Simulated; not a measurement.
**NaCoO$_{2}$: single-point calculation**

The run: single-point calculation of NaCoO$_{2}$ (R-3m, 4 atoms in the cell). Method and program: DFT, PBEsol, PAW with the program's default frozen-core files, scalar-relativistic; levels and slopes on a fine mesh, independent-particle optical spectra, no spin polarisation.

The structure derives from a Materials Project entry. It belongs to a series of runs on one base structure; here: PAW files in place of LAPW. Figures and captions count atoms from 1; the log counts them from 0 in places.

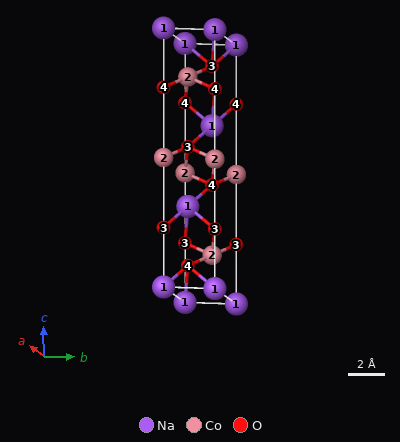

*The structure as given in the input (ball-and-stick view of the cell 3 times as large as that of the calculation, set on its symmetry axes, seen at an oblique angle; atoms are numbered from 1 in the order of the input). An atom can appear more than once, as a periodic image.*

## The input
```yaml
crystal:
  lattice:
    - [1.44493060574, 0.83423107418, 5.1220046017]
    - [-1.44493060574, 0.83423107418, 5.1220046017]
    - [0.0, -1.66846214837, 5.1220046017]
  atoms:
    - { symbol: Na, position: [0.0, 0.0, 0.0] }
    - { symbol: Co, position: [0.5, 0.5, 0.5] }
    - { symbol: O, position: [0.229151626044, 0.229151626044, 0.229151626044] }
    - { symbol: O, position: [0.770848373956, 0.770848373956, 0.770848373956] }
kpoints:
  mp_grid: { grid: [10, 10, 10] }
scf:
  occupations: { method: fixed }
hamiltonian:
  xc: pbesol
  pseudopotentials: { kind: paw }
output:
  forces: true
  stress: true
  eigenvalues: true
  eigenstates:
    nscf_kmesh: { grid: [14, 14, 14] }
    de_dk: true
    e_range: [-9, 10.85894603786]
  optics:
    e_range: [0, 30]
    de: 0.2
    sigma: 0.15
    bands: { spectra_wanted_up_to: 30 }
    nscf_kmesh: { grid: [14, 14, 14] }
checkpoint:
  write: ck
  write_wavefunctions: false
```

Machine: 2 threads of Intel Xeon @ 2.50GHz (Skylake/Cascade Lake), 32 GiB of memory available, shared host.

Command:
```bash
dft run input.yaml --threads 2 --pin off --max-ram 6144MiB --backend cpu --events-out ev --progress --plain --runs-dir out
```

## What the program printed
```
basis.fft_grid_basis auto: the FFT boxes are laid along the combinations [[1, 0, -1], [0, 1, -1], [0, 0, 1]] of the cell's own vectors, 2.890, 2.890 and 5.387 Å long. The dense box has 20×20×40 points. Along the cell's own vectors, as sized, it would have 40×40×40, 4.00 times as many. Of the 12 symmetry operations that the crystal satisfies within crystal.symmetry.tolerance (time reversal apart; of a slab, those that keep its plane) the dense box along the cell's own vectors carries 12, and the one as laid loses 8 of those. basis.fft_grid_basis: typed keeps the cell's own vectors: state it where this run's energies or levels are differenced outside the engine with another run's, or held beside a run that keeps those vectors.
Engine: dft, x86_64-unknown-linux-gnu
Pseudopotentials: kind: paw
Pseudopotential: Na, paw, valence charge 9, recommended cutoff 420 eV (normal), Na.paw
Pseudopotential: Co, paw, valence charge 17, recommended cutoff 420 eV (normal), Co.paw
Pseudopotential: O, paw, valence charge 6, recommended cutoff 420 eV (normal), O.paw
Functional definition: PBEsol
  exchange = pbesol_x
  correlation = pbesol_c
Crystal: 4 atoms, lattice volume = 37.045 Å³
Basis set: ecut = 420 eV, 707 PW (Γ), FFT grids on a1−a3, a2−a3, a3, exchange–correlation on 40×40×80 points (8 copies of the dense FFT grid, shifted against one another)
Bands: 23, of which v1, the nominal top of the filled ones, is band 19 counted from 1 (18 counted from 0)
Symmetry: 12 space group operations
Space group: R-3m (ITA 166), of the structure as read, at distance tolerance 3.3e-5 Å
k-points: 116 of 1000
Non-local potential: Na, projectors of the file, l = 0: 3, l = 1: 2, l = 2: 1
Non-local potential: Co, projectors of the file, l = 0: 3, l = 1: 2, l = 2: 3, l = 3: 1
Non-local potential: O, projectors of the file, l = 0: 2, l = 1: 2, l = 2: 1
PAW form: soft (Blöchl's): semilocal exchange-correlation on the pseudo side does not see the compensation charge
PAW frozen core: Na, regenerated for the run's functional, and the local potential with it (the file was generated under x = pbe(κ = 0.804, μ = 0.2195149727645171), c = pbe(β = 0.06672455060314922))
PAW frozen core: Co, regenerated for the run's functional, and the local potential with it (the file was generated under x = pbe(κ = 0.804, μ = 0.2195149727645171), c = pbe(β = 0.06672455060314922))
PAW frozen core: O, regenerated for the run's functional, and the local potential with it (the file was generated under x = pbe(κ = 0.804, μ = 0.2195149727645171), c = pbe(β = 0.06672455060314922))
PAW one-centre angular grid: Na, 110 points (default); XC on 64 Gauss nodes
PAW one-centre angular grid: Co, 590 points (default); XC on 64 Gauss nodes
PAW one-centre angular grid: O, 110 points (default); XC on 64 Gauss nodes
Initial density: superposition of atomic densities (neutral atoms: chi_scale 0, normalization atom), corrected by the library's trained network
Initial wavefunctions: pseudopotential atomic-orbital guess
Functional: x = pbesol(κ = 0.804, μ = 0.12345679012345678), c = pbesol(β = 0.046)
SCF iter   1: F=—  HF=-7690.923615 eV  |F-HF|=—  |Δ(HF+E_count)|=         —  Δρ=1.82e-2  dr2=9.16e-2  ethr=1.77e-3  ⟨swp⟩=4.0  Hψ=8847  notcnv=0  defer=232
preconditioner: auto → none  [insulator: Δε(μ)=0.874 eV  Ē_g=14.585 eV  n_scr=16 (ndim 8)  ℏωp=32.3 eV  f_vac=0.060  ε∞_Penn≈5.9]
SCF iter   2: F=—  HF=-7690.923939 eV  |F-HF|=—  |Δ(HF+E_count)|=   3.23e-4  Δρ=2.59e-2  dr2=1.85e-1  ethr=2.41e-4  ⟨swp⟩=2.0  Hψ=5089  notcnv=0  defer=232
SCF iter   3: F=—  HF=-7690.901026 eV  |F-HF|=—  |Δ(HF+E_count)|=   2.29e-2  Δρ=6.46e-3  dr2=1.23e-2  ethr=2.41e-4  ⟨swp⟩=2.1  Hψ=4004  notcnv=0  defer=232
SCF iter   4: F=—  HF=-7690.899399 eV  |F-HF|=—  |Δ(HF+E_count)|=   1.63e-3  Δρ=1.33e-3  dr2=1.96e-4  ethr=3.24e-5  ⟨swp⟩=2.0  Hψ=3828  notcnv=0  defer=232
SCF iter   5: F=—  HF=-7690.899410 eV  |F-HF|=—  |Δ(HF+E_count)|=   1.10e-5  Δρ=3.97e-4  dr2=1.53e-5  ethr=5.16e-7  ⟨swp⟩=2.7  Hψ=4840  notcnv=0  defer=232
SCF iter   6: F=—  HF=-7690.899399 eV  |F-HF|=—  |Δ(HF+E_count)|=   1.08e-5  Δρ=3.80e-5  dr2=2.70e-7  ethr=4.03e-8  ⟨swp⟩=2.4  Hψ=4574  notcnv=0
SCF iter   7: F=—  HF=-7690.899399 eV  |F-HF|=—  |Δ(HF+E_count)|=   4.94e-8  Δρ=6.85e-6  dr2=8.59e-9  ethr=7.09e-10  ⟨swp⟩=2.0  Hψ=4170  notcnv=0
SCF iter   8: F=—  HF=-7690.899399 eV  |F-HF|=—  |Δ(HF+E_count)|=   4.37e-9  Δρ=1.48e-6  dr2=2.94e-10  ethr=2.26e-11  ⟨swp⟩=2.4  Hψ=3860  notcnv=0
SCF iter   9: F=-7690.899399 eV  HF=-7690.899399 eV  |F-HF|=9.09e-13  |Δ(HF+E_count)|=  4.62e-10  Δρ=2.12e-7  dr2=7.12e-12  ethr=1.00e-12  ⟨swp⟩=5.6  Hψ=15330  notcnv=0
SCF 1 converged in 9 iterations: F = -7690.899399 eV  dr2 = 7.12e-12
  greatest PAW one-centre occupation: 1.000 electrons in one spin orbital (limit 2), on the Co atom at site 1 (counted from 0), in its partial waves of l = 1
NSCF: frozen V_eff on 288 k-points
Optics k sum: 0 of 288 k-points
Optics k sum: 15 of 288 k-points
Optics k sum: 29 of 288 k-points
Optics k sum: 44 of 288 k-points
Optics k sum: 58 of 288 k-points
Optics k sum: 72 of 288 k-points
Optics k sum: 87 of 288 k-points
Optics k sum: 101 of 288 k-points
Optics k sum: 116 of 288 k-points
Optics k sum: 130 of 288 k-points
Optics k sum: 144 of 288 k-points
Optics k sum: 159 of 288 k-points
Optics k sum: 173 of 288 k-points
Optics k sum: 188 of 288 k-points
Optics k sum: 202 of 288 k-points
Optics k sum: 216 of 288 k-points
Optics k sum: 231 of 288 k-points
Optics k sum: 245 of 288 k-points
Optics k sum: 260 of 288 k-points
Optics k sum: 274 of 288 k-points
Optics k sum: 288 of 288 k-points
Optics k sum: 0 of 288 k-points
Optics k sum: 15 of 288 k-points
Optics k sum: 29 of 288 k-points
Optics k sum: 44 of 288 k-points
Optics k sum: 58 of 288 k-points
Optics k sum: 72 of 288 k-points
Optics k sum: 87 of 288 k-points
Optics k sum: 101 of 288 k-points
Optics k sum: 116 of 288 k-points
Optics k sum: 130 of 288 k-points
Optics k sum: 144 of 288 k-points
Optics k sum: 159 of 288 k-points
Optics k sum: 173 of 288 k-points
Optics k sum: 188 of 288 k-points
Optics k sum: 202 of 288 k-points
Optics k sum: 216 of 288 k-points
Optics k sum: 231 of 288 k-points
Optics k sum: 245 of 288 k-points
Optics k sum: 260 of 288 k-points
Optics k sum: 274 of 288 k-points
Optics k sum: 288 of 288 k-points
NSCF: frozen V_eff on 1 k-points
NSCF: frozen V_eff on 1 k-points
NSCF: frozen V_eff on 1 k-points
NSCF: frozen V_eff on 288 k-points
output.optics: what the bands over the 54 summed would add to eps1, eps2 and the energy-loss function is held between a lower and an upper bound (6 Lanczos steps). eps1, eps2 and their loss function (loss_summed_bands) are given on every row as the summed bands alone make them. Along an axis, on a row where the two bounds hold the loss function to about 1 % of the greater of itself and 0.5 % of |1/eps|, its cell (loss_completed) is given, with the completed eps1 and eps2 that it is formed of (a cell that is left empty reads nan in the table and null in the record). The two bounds hold it so along every axis on all 151 rows up to 30.000 eV. The run works to bound the rows up to 30.000 eV and no higher ones: a peak of the loss function over that energy may be left empty with no warning. To have the run work for it, set output.optics.bands.spectra_wanted_up_to to a higher energy. perfect_screening_sum, loss_f_sum_n_eff and, beside carriers, perfect_screening_limit are those of loss_summed_bands: over the bounded function the two sums would run over rows that are not all bounded, and lack what the bands left out lay past the top of the energy grid. Bounded is said of the bands left out alone, which are those that the basis at basis.ecutwfc holds: it says nothing of that cutoff, of the k-point mesh, of what the sum inside its cells errs by (eps2_relative_error), of the factors of all_electron_strengths, nor of how far the SCF is converged. The bands left out are taken at the k-points, and what their mean over the points' cells stands off that by is in neither bound: the run's estimate of it, which the test of a row counts in, is 0.02 % of |eps| at the most among the values given; where the mean stood off by over 0.5 % the points' spread read 0.1 to 3 times that
SCF converged after 9 iterations
Free energy (F): -7690.899399 eV
Harris-Foulkes:  -7690.899399 eV  (|F-HF|=9.09e-13)
Internal energy: -7690.899399 eV  (E = F + TS)
E sigma→0 (E₀):  -7690.899399 eV
Fermi energy:    11.122383 eV
--- Per-component energies (eV) ---
  E_band       = -494.580274
  E_kinetic    = 923.161217
  E_local      = -5409.781316  (includes V_loc(G=0)·N_el)
  E_nonlocal   = 668.854968
  E_hartree    = 2177.710115
  E_xc         = -342.242869
  E_vxc        = -441.792175  (∫ρ·V_xc dr)
  E_paw        = -2037.316119  (= ΣΔE_a)
  E_vpaw       = -590.447839  (= ΣTr[D̂ρ^β])
  E_aug_tail   = 0.004757  (compensation charges beyond the density's cutoff)
  E_ewald      = -3671.603841
  E_core_change = 0.313689  (= ΣΔE_core)
  E_smearing   = -0.000000  (= −TS)
  E_closure    = -0.000000  (closes the sum)
  Σ components = -7690.899399   (vs F -7690.899399, Δ=0.00e0)
--- Forces (eV/Å), atoms counted from 1 ---
  atom   1  Na     0.00000000     0.00000000     0.00000000
  atom   2  Co     0.00000000     0.00000000    -0.00000000
  atom   3  O     -0.00000000     0.00000000    -0.00068372
  atom   4  O     -0.00000000    -0.00000000     0.00068372
  max |Σ_I F_I| component: 9.25e-18 eV/Å
--- Stress (GPa, compression-positive) ---
       -0.005585       0.000000       0.000000
        0.000000      -0.005585       0.000000
        0.000000       0.000000      -0.018766
  P = ⅓ Tr σ = -0.0100 GPa (-0.100 kbar)
--- Band table (eV; the first three rows and the last of 116) ---
  k-point 0: bands = ["-83.7122", "-47.1689", "-47.1689", "-47.0139", "-39.9338", "-12.1280", "-11.9085", "-11.9085", "-9.0307", "-6.9446", "4.1978", "5.5400", "5.5400", "8.5535", "8.7777", "8.7777", "9.8788", "9.8788", "10.9425", "13.1308", "13.1308", "14.7859", "18.9365"]
  k-point 1: bands = ["-83.7117", "-47.1746", "-47.1702", "-47.0130", "-39.9301", "-12.1134", "-11.9485", "-11.9153", "-8.9027", "-6.9596", "4.3592", "5.3918", "5.6024", "8.0560", "8.4439", "8.6650", "10.0696", "10.1599", "10.9753", "12.8428", "13.0628", "15.2269", "19.3520"]
  k-point 2: bands = ["-83.7104", "-47.1896", "-47.1738", "-47.0107", "-39.9205", "-12.0757", "-12.0471", "-11.9331", "-8.5594", "-6.9977", "4.7598", "5.1300", "5.7662", "6.7794", "7.9121", "8.7393", "10.2003", "10.5072", "11.0095", "12.3239", "12.9440", "16.2718", "20.1022"]
  k-point 115: bands = ["-83.7123", "-47.1689", "-47.1689", "-47.0139", "-39.9337", "-12.1811", "-11.9085", "-11.9085", "-8.7356", "-7.2503", "4.9787", "5.5623", "5.5623", "7.2311", "8.7169", "8.7169", "9.8827", "9.8827", "11.0506", "13.1760", "13.1760", "16.5088", "18.0195"]
--- Fermi surface from the table of eigenstates not read: on its mesh, or on one of the eight of every second point, the electrons fill whole bands (an insulator's do; a metal wants a denser output.eigenstates.nscf_kmesh) ---
```

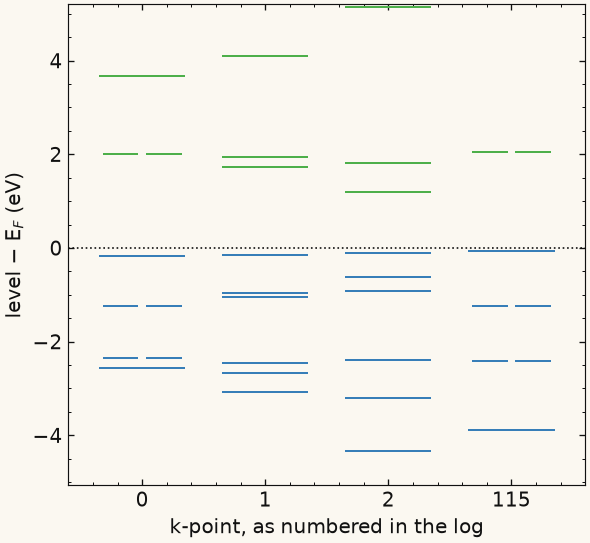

*Kohn–Sham levels near the Fermi level (dotted) at the few k-points that the log prints; levels within 0.02 eV of each other stand side by side.*

Among these points the highest filled and lowest empty levels are 1.27 eV apart; the gap on the full mesh, 0.89 eV, has an edge at a point that isn't printed.

## Results in brief

- outcome: converged
- space group (tolerance 0.01 Å): R-3m (166)
- electrons treated: 38
- free energy: −7690.8994 eV
- Fermi energy: 11.122 eV
- gap on the k-point mesh: 0.89 eV
- pressure: −0.01 GPa
- largest force (length of the vector): 0.001 eV/Å
- wall time: 1.7 min (CPU time 3.4 min)
- peak memory: 2.2 GiB
